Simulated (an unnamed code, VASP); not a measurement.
**TiSb in two plane-wave programs**

Wanted: the spread between two codes on one cell, functional and k mesh. The cell comes out of the VASP series on this material, whose earlier steps may have relaxed, scaled or displaced it; both programs get it as it stands.

Main program and level: unnamed code; plane waves, with VASP 6.6.1 beside it; relaxation of cell and atoms at PBEsol.

## Step 1: The starting structure

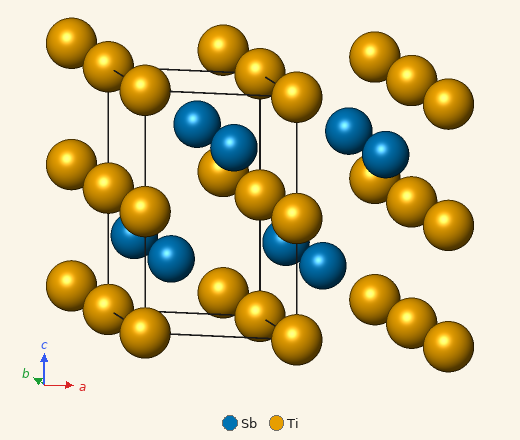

Start, viewed slightly off an axis; antimony blue, titanium orange. 2×2×1 cells are drawn. Some periodic images of atoms are drawn too.

## Step 2: unnamed code: relaxation of cell and atoms, PBEsol

The unnamed code runs on its default PAW (the set named soft_2) files.

The relaxed volume is the usual yardstick between codes: its relative difference is about their pressure difference at one cell divided by the bulk modulus.

File input.yaml:

```yaml
crystal:
  lattice:
    - [3.9894276975, 0.0, 0.0]
    - [-1.9947138487, 3.4549457325, 0.0]
    - [0.0, 0.0, 6.1899828785]
  atoms:
    - { symbol: Sb, position: [0.6666666667, 0.3333333333, 0.75] }
    - { symbol: Sb, position: [0.3333333333, 0.6666666667, 0.25] }
    - { symbol: Ti, position: [0.0, 0.0, 0.5] }
    - { symbol: Ti, position: [0.0, 0.0, 0.0] }
hamiltonian:
  xc: pbesol
  pseudopotentials: { kind: paw }
kpoints:
  mp_grid: { grid: [14, 14, 8] }
scf:
  occupations: { method: methfessel_paxton, width: 0.15 }
relax:
  f_tol: 0.01
  max_steps: 60
  cell: { stress_tol: 0.05 }
output:
  forces: true
  stress: true
```

The run is started by

```sh
$ dft run input.yaml --threads 4 --pin off --max-ram 9216MiB --backend cpu --events-out ev --progress --plain --runs-dir out
```

Numbers of over 12 decimals in the logs are rounded to 6 here.

Output:

```text
Engine: dft, aarch64-unknown-linux-gnu
Pseudopotentials: kind: paw
Pseudopotential: Sb, paw, valence charge 15, recommended cutoff 420 eV (normal), Sb.paw
Pseudopotential: Ti, paw, valence charge 12, recommended cutoff 420 eV (normal), Ti.paw
Functional definition: PBEsol
  exchange = pbesol_x
  correlation = pbesol_c
Crystal: 4 atoms, lattice volume = 85.318 Å³
Basis set: ecut = 420 eV, 1701 PW (Γ), exchange–correlation on 54×54×90 points (8 copies of the dense FFT grid, shifted against one another)
Bands: 33, of which v1, the nominal top of the filled ones, is band 27 counted from 1 (26 counted from 0)
Symmetry: 24 space group operations
Space group: P63/mmc (ITA 194), of the structure as read, at distance tolerance 4.4e-5 Å
k-points: 120 of 1568
Non-local potential: Sb, projectors of the file, l = 0: 2, l = 1: 2, l = 2: 2, l = 3: 2
Non-local potential: Ti, projectors of the file, l = 0: 3, l = 1: 2, l = 2: 3, l = 3: 1
PAW form: soft (Blöchl's): semilocal exchange-correlation on the pseudo side does not see the compensation charge
PAW frozen core: Sb, regenerated for the run's functional, and the local potential with it (the file was generated under x = pbe(κ = 0.804, μ = 0.219515), c = pbe(β = 0.066725))
PAW frozen core: Ti, regenerated for the run's functional, and the local potential with it (the file was generated under x = pbe(κ = 0.804, μ = 0.219515), c = pbe(β = 0.066725))
PAW one-centre angular grid: Sb, 590 points (default); XC on 64 Gauss nodes
PAW one-centre angular grid: Ti, 590 points (default); XC on 64 Gauss nodes
Initial density: superposition of atomic densities (neutral atoms: chi_scale 0, normalization atom), corrected by the library's trained network
Initial wavefunctions: pseudopotential atomic-orbital guess
Functional: x = pbesol(κ = 0.804, μ = 0.123457), c = pbesol(β = 0.046)
SCF iter   1: F=—  HF=-17766.018673 eV  |F-HF|=—  |Δ(HF+E_count)|=         —  Δρ=5.24e-3  dr2=1.81e-2  ethr=1.77e-3  ⟨swp⟩=5.8  Hψ=16893  notcnv=0
preconditioner: auto → Kerker (q_TF=auto, 2.528 Å⁻¹)  [metal: Δε(μ)=0.008 eV  Ē_g=5.240 eV  σ=0.150 eV  W_gap=0.04  n_scr=22 (ndim 8)  ℏωp=17.1 eV  f_vac=0.000  D(μ)=3.42/eV (n_scr^D=22)]
SCF iter   2: F=—  HF=-17766.013967 eV  |F-HF|=—  |Δ(HF+E_count)|=   4.71e-3  S|Δr|=    0.00e0  Δρ=1.87e-3  dr2=1.85e-3  ethr=3.36e-5  ⟨swp⟩=2.9  Hψ=8102  notcnv=0  defer=4
SCF iter   3: F=—  HF=-17766.013625 eV  |F-HF|=—  |Δ(HF+E_count)|=   3.42e-4  S|Δr|=    0.00e0  Δρ=4.72e-4  dr2=1.32e-4  ethr=3.42e-6  ⟨swp⟩=3.0  Hψ=7597  notcnv=0  defer=4
SCF iter   4: F=—  HF=-17766.013631 eV  |F-HF|=—  |Δ(HF+E_count)|=   6.39e-6  S|Δr|=    0.00e0  Δρ=1.12e-4  dr2=1.59e-5  ethr=2.45e-7  ⟨swp⟩=2.0  Hψ=4920  notcnv=0  defer=4
SCF iter   5: F=—  HF=-17766.013645 eV  |F-HF|=—  |Δ(HF+E_count)|=   1.33e-5  S|Δr|=    0.00e0  Δρ=2.86e-5  dr2=7.35e-7  ethr=2.94e-8  ⟨swp⟩=2.0  Hψ=5005  notcnv=0  defer=4
SCF iter   6: F=—  HF=-17766.013645 eV  |F-HF|=—  |Δ(HF+E_count)|=   8.51e-9  S|Δr|=    0.00e0  Δρ=9.86e-6  dr2=1.51e-7  ethr=1.85e-10  ⟨swp⟩=5.0  Hψ=13268  notcnv=0
SCF iter   7: F=-17766.013645 eV  HF=-17766.013645 eV  |F-HF|=7.24e-10  |Δ(HF+E_count)|=   1.27e-8  S|Δr|=    0.00e0  Δρ=3.05e-6  dr2=9.46e-9  ethr=1.85e-10  ⟨swp⟩=4.0  Hψ=12101  notcnv=0
SCF 1 converged in 7 iterations: F = -17766.013645 eV  dr2 = 9.46e-9
  greatest PAW one-centre occupation: 0.999 electrons in one spin orbital (limit 2), on the Ti atom at site 3 (counted from 0), in its partial waves of l = 0
relax step   1: F+E_penalty+E_count = -17766.01364455 eV  Δ(F+E_penalty+E_count) = +0.000e0 eV  max|allowed force component| = 5.089e-17 eV/Å  Δτ_max = 0.0000 Å  P = -0.134 GPa  Ω = 85.318 Å³  (7 SCF iters, dr2 threshold 1.00e-7 eV, accepted)
[...]
relax step   2: F+E_penalty+E_count = -17766.01363936 eV  Δ(F+E_penalty+E_count) = +5.181e-6 eV  max|allowed force component| = 9.483e-17 eV/Å  Δτ_max = 0.0000 Å  P = +0.202 GPa  Ω = 85.040 Å³  energy of the carried Pulay correction = +5.493e-5 eV  (5 SCF iters, dr2 threshold 6.25e-8 eV, rejected (line search))
[...]
relax step   3: F+E_penalty+E_count = -17766.01371514 eV  Δ(F+E_penalty+E_count) = -7.059e-5 eV  max|allowed force component| = 7.286e-17 eV/Å  Δτ_max = 0.0000 Å  P = -0.000 GPa  Ω = 85.207 Å³  energy of the carried Pulay correction = +2.185e-5 eV  (7 SCF iters, accepted)
[...]
relax step   4: F+E_penalty+E_count = -17766.01369247 eV  Δ(F+E_penalty+E_count) = +2.267e-5 eV  max|allowed force component| = 8.211e-17 eV/Å  Δτ_max = 0.0000 Å  P = -0.000 GPa  Ω = 85.207 Å³  stress off target by 7.99e-4 GPa  SCF on the basis re-selected at this cell (its energy is not comparable with the rows above)  (3 SCF iters)
basis re-selected at this cell: Δ(F+E_penalty+E_count) = +2.267e-5 eV, ΔP = +0.000 GPa vs the last step (what re-selecting the basis moved, of the pressure what is left beyond the Pulay correction that the steps carried, after the strain that the cell walked since its last selection, with what the two solves' SCF thresholds leave and, on support functions, any second-order correction that the steps lacked; it is no m [...]
SCF converged after 3 iterations
Stability not checked: this state was not tested for a lower state beside it, because cold or Methfessel-Paxton smearing, or corrected tetrahedra, fill the levels in a way that the test cannot read (fill_not_monotonic; see scf.lower_state_search)
Free energy (F): -17766.013692 eV
Harris-Foulkes:  -17766.013692 eV  (|F-HF|=3.64e-12)
Internal energy: -17766.013369 eV  (E = F + TS)
E sigma→0 (E₀):  -17766.013612 eV
Entropy (-TS):   -0.000323 eV (-0.081 meV/atom)
Fermi energy:    12.705906 eV
--- Per-component energies (eV) ---
  E_band       = -588.300669
  E_kinetic    = 964.302120
  E_local      = -4629.347147  (includes V_loc(G=0)·N_el)
  E_nonlocal   = 752.156707
  E_hartree    = 2050.771543
  E_xc         = -470.558581
  E_vxc        = -439.373535  (∫ρ·V_xc dr)
  E_paw        = -11049.242738  (= ΣΔE_a)
  E_vpaw       = -1337.582051  (= ΣTr[D̂ρ^β])
  E_aug_tail   = 0.000223  (compensation charges beyond the density's cutoff)
  E_ewald      = -5385.037978
  E_core_change = 0.942483  (= ΣΔE_core)
  E_smearing   = -0.000323  (= −TS)
  E_closure    = -0.000000  (closes the sum)
  Σ components = -17766.013692   (vs F -17766.013692, Δ=0.00e0)
--- Forces (eV/Å), atoms counted from 1 ---
  atom   1  Sb    -0.00000000     0.00000000     0.00000000
  atom   2  Sb     0.00000000    -0.00000000     0.00000000
  atom   3  Ti     0.00000000     0.00000000     0.00000000
  atom   4  Ti     0.00000000     0.00000000     0.00000000
  max |Σ_I F_I| component: 2.78e-17 eV/Å
--- Stress (GPa, compression-positive) ---
        0.000074      -0.000000       0.000000
       -0.000000       0.000074       0.000000
        0.000000       0.000000      -0.000799
  P = ⅓ Tr σ = -0.0002 GPa (-0.002 kbar)
--- Relaxed structure (3 steps of the walk, 2 accepted, 1 SCFs on fresh bases) ---
  F+E_penalty+E_count = -17766.01369247 eV   max|allowed force component| = 8.211e-17 eV/Å   (the final SCF, on the basis selected at the relaxed cell)
  cell:  # Å, volume = 85.2074 Å³
    - [3.988165, -2.8858397400401176e-11, 0.0]
    - [-1.994082, 3.453852, 0.0]
    - [0.0, 0.0, 6.185866]
  atoms:
    - { symbol: Sb, position: [0.666667, 0.333333, 0.750000] }
    - { symbol: Sb, position: [0.333333, 0.666667, 0.250000] }
    - { symbol: Ti, position: [0, 0, 0.500000] }
    - { symbol: Ti, position: [0, 0, 0] }
```

The job ended after 15 s (4 threads of Arm Neoverse V1, shared host; peak memory 0.59 GiB; 57 s of CPU time).

## Step 3: VASP: relaxation of cell and atoms, PBEsol

The same cell, functional, mesh and smearing now go to VASP, with its own data sets and cutoff.

Lines of VASP's logs that name or quote its potential files are left out.

File INCAR:

```
SYSTEM = TiSb
PREC = Accurate
ENCUT = 520
EDIFF = 1E-07
NELM = 100
ISMEAR = 1
SIGMA = 0.15
LREAL = .FALSE.
ALGO = Normal
GGA = PS
NBANDS = 23
LASPH = .TRUE.
LORBIT = 11
LWAVE = .FALSE.
LCHARG = .FALSE.
KPAR = 4
IBRION = 2
NSW = 50
ISIF = 3
EDIFFG = -0.005
```

File POSCAR:

```
TiSb
1.0
    3.9894276975      0.0000000000      0.0000000000
   -1.9947138487      3.4549457325      0.0000000000
    0.0000000000      0.0000000000      6.1899828785
Sb Ti
2 2
Direct
    0.6666666667      0.3333333333      0.7500000000
    0.3333333333      0.6666666667      0.2500000000
    0.0000000000      0.0000000000      0.5000000000
    0.0000000000      0.0000000000      0.0000000000
```

File KPOINTS:

```
Automatic mesh
0
Gamma
14 14 8
0 0 0
```

PAW data sets: Sb and Ti_sv (PBE family, release 64).

The run is started by

```sh
$ mpirun -np 4 vasp_std
```

Output:

```text
[banner, memory and clock lines left out]
running    4 mpi-ranks, on    1 nodes
 distrk:  each k-point on    1 cores,    4 groups
 distr:  one band on    1 cores,    1 groups

 POSCAR found type information on POSCAR SbTi
 POSCAR found :  2 types and       4 ions
|                                                                             |
|               ----> ADVICE to this user running VASP <----                  |
|                                                                             |
|     You enforced a specific xc type in the INCAR file but a different       |
|     [... a line on the potential file left out ...]
|     I HOPE YOU KNOW WHAT YOU ARE DOING!                                     |
|                                                                             |

 LDA part: xc-table for (Slater+PW92), standard interpolation
 POSCAR, INCAR and KPOINTS ok, starting setup
 FFT: planning ... GRIDC
 FFT: planning ... GRID_SOFT
 FFT: planning ... GRID
 WAVECAR not read
 entering main loop
       N       E                     dE             d eps       ncg     rms          rms(c)
DAV:   1     0.343417966200E+03    0.34342E+03   -0.15797E+04  5528   0.151E+03
DAV:   2     0.564379958642E+01   -0.33777E+03   -0.32996E+03  5730   0.433E+02
DAV:   3    -0.287680548164E+02   -0.34412E+02   -0.33676E+02  9552   0.125E+02
DAV:   4    -0.313156299740E+02   -0.25476E+01   -0.25310E+01  8281   0.294E+01
DAV:   5    -0.314577161400E+02   -0.14209E+00   -0.14205E+00  7885   0.539E+00    0.144E+01
DAV:   6    -0.281931768345E+02    0.32645E+01   -0.30848E+01  7077   0.423E+01    0.518E+00
DAV:   7    -0.278615595204E+02    0.33162E+00   -0.42514E+00  7004   0.163E+01    0.347E+00
DAV:   8    -0.278324447167E+02    0.29115E-01   -0.50424E-01  8400   0.534E+00    0.105E+00
DAV:   9    -0.278188961708E+02    0.13549E-01   -0.11501E-01  7203   0.276E+00    0.346E-01
DAV:  10    -0.278196567632E+02   -0.76059E-03   -0.38159E-03  8187   0.513E-01    0.803E-02
DAV:  11    -0.278197263729E+02   -0.69610E-04   -0.81781E-04  8108   0.184E-01    0.697E-02
DAV:  12    -0.278196908455E+02    0.35527E-04   -0.31939E-04  7531   0.134E-01    0.604E-03
DAV:  13    -0.278196892642E+02    0.15813E-05   -0.89144E-06  7632   0.269E-02    0.351E-03
DAV:  14    -0.278196892891E+02   -0.24858E-07   -0.41397E-07  6370   0.669E-03
   1 F= -.27819689E+02 E0= -.27819562E+02  d E =-.278197E+02
 curvature:   0.00 expect dE= 0.000E+00 dE for cont linesearch  0.000E+00
 trial: gam= 0.00000 g(F)=  0.293E-48 g(S)=  0.345E-05 ort = 0.000E+00 (trialstep = 0.100E+01)
 search vector abs. value=  0.345E-05
 reached required accuracy - stopping structural energy minimisation
```

OUTCAR, selected parts (step 3):

```text
ion  position               nearest neighbor table
   1  0.667  0.333  0.750-   3 2.77   4 2.77   3 2.77   4 2.77   3 2.77   4 2.77
   2  0.333  0.667  0.250-   3 2.77   4 2.77   3 2.77   4 2.77   3 2.77   4 2.77
   3  0.000  0.000  0.500-   1 2.77   2 2.77   2 2.77   1 2.77   1 2.77   2 2.77
   4  0.000  0.000  0.000-   1 2.77   2 2.77   2 2.77   1 2.77   1 2.77   2 2.77

  LATTYP: Found a hexagonal cell.
 ALAT       =     3.9894276975
 C/A-ratio  =     1.5515967071

 Subroutine GETGRP returns: Found 24 space group operations
 (whereof 12 operations were pure point group operations)

The static configuration has the point symmetry D_3d.
 The point group associated with its full space group is D_6h.

 Found    120 irreducible k-points:

   k-points           NKPTS =    120   k-points in BZ     NKDIM =    120   number of bands    NBANDS=     23

   dimension x,y,z NGX =    30 NGY =   30 NGZ =   48
   dimension x,y,z NGXF=    60 NGYF=   60 NGZF=   96

   ENCUT  =  520.0 eV  38.22 Ry    6.18 a.u.   7.42  7.42 11.51*2*pi/ulx,y,z

   NELECT =      34.0000    total number of electrons

 k-points in reciprocal lattice and weights: Automatic mesh
   0.00000000  0.00000000  0.00000000       0.001
   0.07142857  0.00000000  0.00000000       0.004
   0.14285714  0.00000000  0.00000000       0.004
   0.21428571  0.00000000  0.00000000       0.004
   0.28571429  0.00000000  0.00000000       0.004
   0.35714286  0.00000000  0.00000000       0.004
   0.42857143  0.00000000  0.00000000       0.004
   0.50000000  0.00000000  0.00000000       0.002
   0.07142857  0.07142857  0.00000000       0.004
[...]
0.28571429  0.28571429  0.50000000       0.004
   0.35714286  0.28571429  0.50000000       0.004

 average (electrostatic) potential at core
       1 -83.3004       2 -83.3004       3 -72.3819       4 -72.3819

 E-fermi :   8.6847

 k-point     1 :       0.0000    0.0000    0.0000
  band No.  band energies     occupation
    ...
     14       7.5494      2.00000
     15       8.4152      2.02910
     16       8.4152      2.02911
     17       8.6734      1.12701
     18       8.6734      1.12701
     19       9.8910     -0.00000
     20       9.8910     -0.00000
     21      10.0129     -0.00000
     22      10.0129     -0.00000
     23      10.5242     -0.00000

 k-point     2 :       0.0714    0.0000    0.0000
  band No.  band energies     occupation
    ...
     14       7.5022      2.00000
     15       8.2132      2.00008
     16       8.2686      2.00062
     17       8.4547      2.05226
     18       8.7091      0.72875
     19       9.7875     -0.00000
     20       9.9133     -0.00000
     21       9.9822     -0.00000
     22      10.0117     -0.00000
     23      10.8588     -0.00000

 k-point     3 :       0.1429    0.0000    0.0000
  band No.  band energies     occupation
    ...
     13       6.1688      2.00000
     14       7.1871      2.00000
     15       7.8492      2.00000
     16       7.9561      2.00000
     17       7.9908      2.00000
     18       8.8123     -0.00365
     19       9.6521     -0.00000
     20       9.8043     -0.00000
     21      10.0087     -0.00000
     22      10.1004     -0.00000
    ...

  Total        0.0104665      0.0104665      0.0081979      0.0000000      0.0000000      0.0000000
  in kB        0.1965495      0.1965495      0.1539472      0.0000000      0.0000000      0.0000000
  external PRESSURE =       0.1823487 kB  Pullay stress =       0.0000000 kB

  energy-cutoff  :      520.00
  volume of cell :       85.32
      direct lattice vectors                 reciprocal lattice vectors
     3.989427698  0.000000000  0.000000000     0.250662520  0.144720073  0.000000000
    -1.994713849  3.454945733  0.000000000     0.000000000  0.289440147  0.000000000
     0.000000000  0.000000000  6.189982879     0.000000000  0.000000000  0.161551335

 POSITION                                       TOTAL-FORCE (eV/Angst)
 -----------------------------------------------------------------------------------
      1.99471      1.15165      4.64249         0.000000     -0.000000      0.000000
     -0.00000      2.30330      1.54750         0.000000      0.000000      0.000000
      0.00000      0.00000      3.09499         0.000000      0.000000      0.000000
      0.00000      0.00000      0.00000        -0.000000      0.000000      0.000000
 -----------------------------------------------------------------------------------
    total drift:                               -0.000000      0.000000     -0.000000

  FREE ENERGIE OF THE ION-ELECTRON SYSTEM (eV)
  ---------------------------------------------------
  free  energy   TOTEN  =       -27.8196892891 eV

  energy  without entropy=      -27.8193074595  energy(sigma->0) =      -27.81956201

 reached required accuracy - stopping structural energy minimisation

 total charge
# of ion       s       p       d       tot
------------------------------------------
    1        1.118   1.416   0.045   2.579
    2        1.118   1.416   0.045   2.579
    3        2.169   6.115   1.953  10.237
    4        2.169   6.115   1.953  10.237
--------------------------------------------------
tot          6.573  15.062   3.996  25.631

[... 3 further parts left out ...]
```

CONTCAR:

```
TiSb
   1.00000000000000
     3.9894276975000000    0.0000000000000000    0.0000000000000000
    -1.9947138487000000    3.4549457325000001    0.0000000000000000
     0.0000000000000000    0.0000000000000000    6.1899828785000004
  Sb              Ti
     2     2
Direct
     0.6666666667000030    0.3333333332999970    0.7500000000000000
     0.3333333332999970    0.6666666667000030    0.2500000000000000
     0.0000000000000000    0.0000000000000000    0.5000000000000000
     0.0000000000000000    0.0000000000000000    0.0000000000000000
```

## Step 4: Differences

Known differences besides the PAW data sets themselves: both relaxations stop at a tolerance, which leaves soft axes loose, and VASP keeps its plane-wave basis; the data sets hold 54 valence electrons in the unnamed code (default PAW (the set named soft_2) files) and 34 in VASP; the cutoff is 420 eV in the unnamed code and 520 eV in VASP; the unnamed code makes its cores anew for this functional, VASP keeps those of its PBE data sets; the unnamed code adds a Pulay correction to the stress that steers its cell, VASP none. Total energies have different zeros and are not compared.

Compared:

```csv
quantity,unnamed code,VASP,difference
volume (Å³),85.21,85.32,-0.13 %
"edge a after relaxation, in the typed setting (Å)",3.988,3.989,-0.03 %
"edge c after relaxation, in the typed setting (Å)",6.186,6.190,-0.07 %
```

The walks stopped with 0.00 GPa left in the unnamed code and 0.02 GPa in VASP; each walk ends within a tolerance, so the volume difference is uncertain by about these residues over the bulk modulus, most in soft cells.

## Step 5: Results

* difference in volume (relaxation of cell and atoms, PBEsol): -0.13 %

**Reading.** The difference in volume is -0.13 % (relaxation of cell and atoms, PBEsol), within the 1.2 % picked in this series as the mark of a large difference, as far as the stopping tolerances let one tell. Differences of this kind measure data sets and numerical settings, not the functional's error against experiment.

[Lines on the potential files, build, host, timing and source positions are cut from VASP's logs without a mark.]

[Logs are printed without paths, hosts, clocks, repeated set-up lines and the standing remarks that a program may print on its own settings, such as how far it seeks lower states.]

[Hosts, paths, dates, database ids (printed as entryN), source tags and the programs' standing remarks are cut or masked in the printed files.]
